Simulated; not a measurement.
# Sn_C in MgB2C2 (Pnnm): charge-transition levels and formation energies

Charge states of Sn_C in MgB2C2 (Pnnm), set against the band edges. Model: a cell of 80 host atoms with 1 C taken out and 1 Sn put in.

Main program and level: unnamed code; place-levels on PBEsol runs: charge-transition levels and formation energies with image-charge correction and potential alignment at the atomic sites.

### 1. Set-up

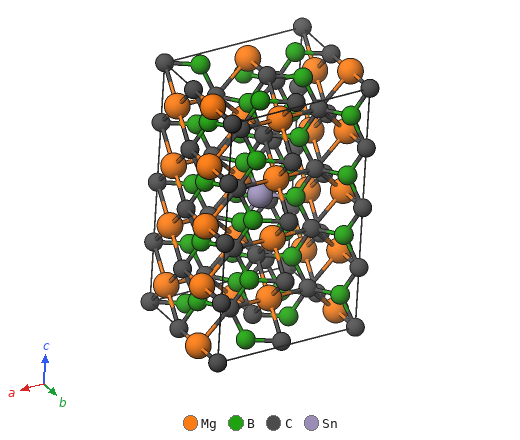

The starting structure, seen from a free direction (magnesium orange, boron green, carbon dark grey, tin purple). Some periodic images of atoms are drawn too.

The cell holds 80 atoms: 16 Mg, 32 B, 31 C and 1 Sn. Cell: a = 8.529 Å, b = 8.529 Å, c = 11.064 Å, α = 90.0°, β = 90.0°, γ = 65.6°. It derives from MgB2C2 (space group Pnnm). Nearest the centre at fractional (0.497, 0.282, 0.625): Sn55 at 0.00 Å, B45 at 1.57 Å, B72 at 1.59 Å, B52 at 1.59 Å, Mg64 at 2.33 Å, Mg44 at 2.33 Å, Mg42 at 2.39 Å, C78 at 2.72 Å.

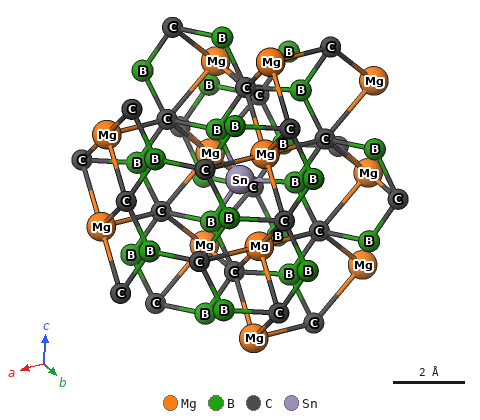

The atoms within 5 Å of the centre.

Coordinates:

```xyz
80
Lattice="4.6170 7.1710 0.0000 -4.6170 7.1710 0.0000 0.0000 0.0000 11.0636" Properties=species:S:1:pos:R:3 pbc="T T T"
Mg   -2.3085    3.5855    1.3829
Mg    2.3085    3.5855    1.3829
Mg    0.0000    0.0000    0.0000
Mg    0.0000    7.1710    0.0000
B    -0.5350    5.2320    1.3829
B    -0.5350   12.4030    1.3829
B     0.5350    1.9390    1.3829
B     0.5350    9.1100    1.3829
B    -1.7735    8.8175    0.0000
B     2.8435    8.8175    0.0000
B    -2.8435    5.5245    0.0000
B     1.7735    5.5245    0.0000
C    -0.9958    1.5835    1.3829
C    -0.9958    8.7545    1.3829
C     0.9958    5.5875    1.3829
C     0.9958   12.7585    1.3829
C    -1.3128    5.1690    0.0000
C     3.3043    5.1690    0.0000
C    -3.3043    9.1730    0.0000
C     1.3128    9.1730    0.0000
Mg   -2.3085    3.5855    4.1488
Mg    2.3085    3.5855    4.1488
Mg    0.0000    0.0000    2.7659
Mg    0.0000    7.1710    2.7659
B    -0.5350    5.2320    4.1488
B    -0.5350   12.4030    4.1488
B     0.5350    1.9390    4.1488
B     0.5350    9.1100    4.1488
B    -1.7735    8.8175    2.7659
B     2.8435    8.8175    2.7659
B    -2.8435    5.5245    2.7659
B     1.7735    5.5245    2.7659
C    -0.9958    1.5835    4.1488
C    -0.9958    8.7545    4.1488
C     0.9958    5.5875    4.1488
C     0.9958   12.7585    4.1488
C    -1.3128    5.1690    2.7659
C     3.3043    5.1690    2.7659
C    -3.3043    9.1730    2.7659
C     1.3128    9.1730    2.7659
Mg   -2.3085    3.5855    6.9147
Mg    2.3085    3.5855    6.9147
Mg    0.0000    0.0000    5.5318
Mg    0.0000    7.1710    5.5318
B    -0.5350    5.2320    6.9147
B    -0.5350   12.4030    6.9147
B     0.5350    1.9390    6.9147
B     0.5350    9.1100    6.9147
B    -1.7735    8.8175    5.5318
B     2.8435    8.8175    5.5318
B    -2.8435    5.5245    5.5318
B     1.7735    5.5245    5.5318
C    -0.9958    1.5835    6.9147
C    -0.9958    8.7545    6.9147
Sn    0.9958    5.5875    6.9147
C     0.9958   12.7585    6.9147
C    -1.3128    5.1690    5.5318
C     3.3043    5.1690    5.5318
C    -3.3043    9.1730    5.5318
C     1.3128    9.1730    5.5318
Mg   -2.3085    3.5855    9.6806
Mg    2.3085    3.5855    9.6806
Mg    0.0000    0.0000    8.2977
Mg    0.0000    7.1710    8.2977
B    -0.5350    5.2320    9.6806
B    -0.5350   12.4030    9.6806
B     0.5350    1.9390    9.6806
B     0.5350    9.1100    9.6806
B    -1.7735    8.8175    8.2977
B     2.8435    8.8175    8.2977
B    -2.8435    5.5245    8.2977
B     1.7735    5.5245    8.2977
C    -0.9958    1.5835    9.6806
C    -0.9958    8.7545    9.6806
C     0.9958    5.5875    9.6806
C     0.9958   12.7585    9.6806
C    -1.3128    5.1690    8.2977
C     3.3043    5.1690    8.2977
C    -3.3043    9.1730    8.2977
C     1.3128    9.1730    8.2977
```

Known beforehand: the electronic dielectric constant, (10.49, 6.47, 9.37), and the static one, (15.98, 10.31, 13.23), computed on the host (DFPT, PBEsol).

The cell's shortest repeat is 8.5 Å.

### 2. The runs of each charge state

A transition level is the Fermi level at which two charge states cost the same, so each charge needs its own total energy, at its own relaxed structure.

The atoms start from small random displacements, which break the site symmetry. Forces are taken at one point at (¼, ¼, ¼). The cell holds 1 electron more than the neutral one, with a uniform background that keeps it neutral on the whole. The electron count is odd, so at least one spin is unpaired; this run locks the moment at 1 μB.

One state's input; the others differ in charge, spin, start and seed, and in occupations where the table says so.

qm1_M1.relax/input.yaml

```yaml
crystal:
  lattice:
    - [4.61704894, 7.17101119, 0.0]
    - [-4.61704894, 7.17101119, 0.0]
    - [0.0, 0.0, 2.76589616]
  atoms:
    - { symbol: Mg, position: [0.0, 0.5, 0.5] }
    - { symbol: Mg, position: [0.5, 0.0, 0.5] }
    - { symbol: Mg, position: [0.0, 0.0, 0.0] }
    - { symbol: Mg, position: [0.5, 0.5, 0.0] }
    - { symbol: B, position: [0.30686491, 0.42274144, 0.5] }
    - { symbol: B, position: [0.80686491, 0.92274144, 0.5] }
    - { symbol: B, position: [0.19313509, 0.07725856, 0.5] }
    - { symbol: B, position: [0.69313509, 0.57725856, 0.5] }
    - { symbol: B, position: [0.42274144, 0.80686491, 0.0] }
    - { symbol: B, position: [0.92274144, 0.30686491, 0.0] }
    - { symbol: B, position: [0.07725856, 0.69313509, 0.0] }
    - { symbol: B, position: [0.57725856, 0.19313509, 0.0] }
    - { symbol: C, position: [0.00257364, 0.21824658, 0.5] }
    - { symbol: C, position: [0.50257364, 0.71824658, 0.5] }
    - { symbol: C, position: [0.49742636, 0.28175342, 0.5] }
    - { symbol: C, position: [0.99742636, 0.78175342, 0.5] }
    - { symbol: C, position: [0.21824658, 0.50257364, 0.0] }
    - { symbol: C, position: [0.71824658, 0.00257364, 0.0] }
    - { symbol: C, position: [0.28175342, 0.99742636, 0.0] }
    - { symbol: C, position: [0.78175342, 0.49742636, 0.0] }
  supercell: [1, 1, 4]
  defects: [{ substitution: { at: 54, symbol: Sn } }]
total_charge: -1
basis:
  ecutwfc: 420
  xc_grid: 2
hamiltonian:
  xc: pbesol
kpoints:
  mp_grid: { grid: [1, 1, 1], shift: [0.25, 0.25, 0.25] }
magnetization:
  spin_polarized: true
  initial_magnetization: 1
  spin_locking: { lock_magnetization: hard }
scf:
  occupations: { method: fixed }
  max_iter: 80
output:
  forces: true
  charged_corrections:
    epsilon: [10.49, 6.47, 9.37]
    static_epsilon: [15.98, 10.31, 13.23]
relax:
  f_tol: 0.02
  max_steps: 80
  random_displacement: { seed: 2794 }
checkpoint:
  write: "../qm1_M1.relax.run"
  compress: false
  write_wavefunctions: true
  write_every: 100000
```

The run is started by

```console
$ dft run input.yaml --threads 2 --pin off --max-ram 3768MiB --backend cpu --events-out ev --progress --plain --runs-dir out
```

The run of this state that the levels use, under PBEsol:

qm1_M1.point/input.yaml

```yaml
crystal:
  checkpoint: "../qm1_M1.relax.run"
  host: checkpoint
total_charge: -1
basis:
  ecutwfc: 420
  xc_grid: 2
hamiltonian:
  xc: pbesol
kpoints:
  mp_grid: { grid: [1, 1, 1], shift: [0.25, 0.25, 0.25] }
magnetization:
  spin_polarized: true
  initial_magnetization: 1
  spin_locking: { lock_magnetization: hard }
scf:
  occupations: { method: fixed }
  max_iter: 80
output:
  forces: true
  eigenvalues: true
  charged_corrections:
    epsilon: [10.49, 6.47, 9.37]
    static_epsilon: [15.98, 10.31, 13.23]
    defect_position: [0.497092, 0.282568, 0.625]
  eigenstates: { localisation: true }
  populations: true
  efg: {}
  band_densities: [{ bands: [v1, v1] }, { bands: [c1, c1] }]
  write_density: true
  write_potential: true
  volumetric_format: npy
checkpoint:
  read: "../qm1_M1.relax.run"
  write: "../qm1_M1.point.run"
  compress: false
  write_wavefunctions: false
  write_every: 100000
```

Relaxations under PBEsol at one point at (¼, ¼, ¼); times on 2 threads of Arm Neoverse V1, shared host:

| charge | moment (μB) | occupations | outcome | steps | largest displacement against the far atoms (Å) | time |
| --- | --- | --- | --- | --- | --- | --- |
| −1 | 1 | fixed | converged | 14 | 1.20 | 7.7 min |
| 0 | 0 | fixed | converged | 15 | 1.24 | 3.8 min |
| +1 | 1 | fixed | converged | 15 | 1.29 | 8.7 min |

Single points under PBEsol at one point at (¼, ¼, ¼); times on 2 threads of Arm Neoverse V1, shared host:

| charge | moment (μB) | occupations | outcome | time |
| --- | --- | --- | --- | --- |
| −1 | 1 | fixed | converged | 54 s |
| 0 | 0 | fixed | converged | 20 s |
| +1 | 1 | fixed | converged | 51 s |

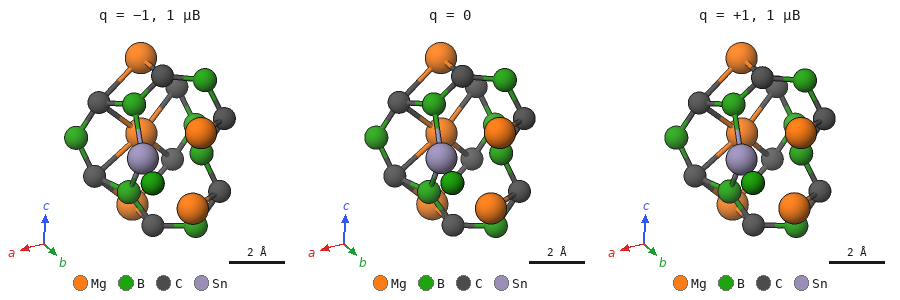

The structures near the centre after relaxation with PBEsol, by charge. Bonds to atoms that aren't drawn are left out.

Distances (Å) from Sn55 to the nearest atoms after relaxation with PBEsol:

| charge | moment (μB) | 1. | 2. | 3. | 4. | 5. | 6. |
| --- | --- | --- | --- | --- | --- | --- | --- |
| −1 | 1 | B 2.09 | B 2.11 | B 2.42 | Mg 2.60 | Mg 2.62 | B 2.63 |
| 0 | 0 | B 2.09 | B 2.12 | B 2.46 | Mg 2.59 | B 2.62 | Mg 2.62 |
| +1 | 1 | B 2.14 | B 2.16 | B 2.49 | B 2.57 | Mg 2.64 | Mg 2.65 |

(Part 1 of 2 ends here.)

[Logs are printed without paths, hosts, clocks, repeated set-up lines and the standing remarks that a program may print on its own settings, such as how far it seeks lower states.]

[Hosts, paths, dates, database ids (printed as entryN), source tags and the programs' standing remarks are cut or masked in the printed files.]

[Where a table of states has a column of steps, it counts the stored structures, which are thinned; the runs took as many ionic steps or more.]

[A defect's name tells the site on which it was built; relaxed atoms can leave that site.]

[For some hosts the program warned that the k-mesh of the response run may be too coarse for force constants and the static dielectric constant; such warnings are not shown here.]
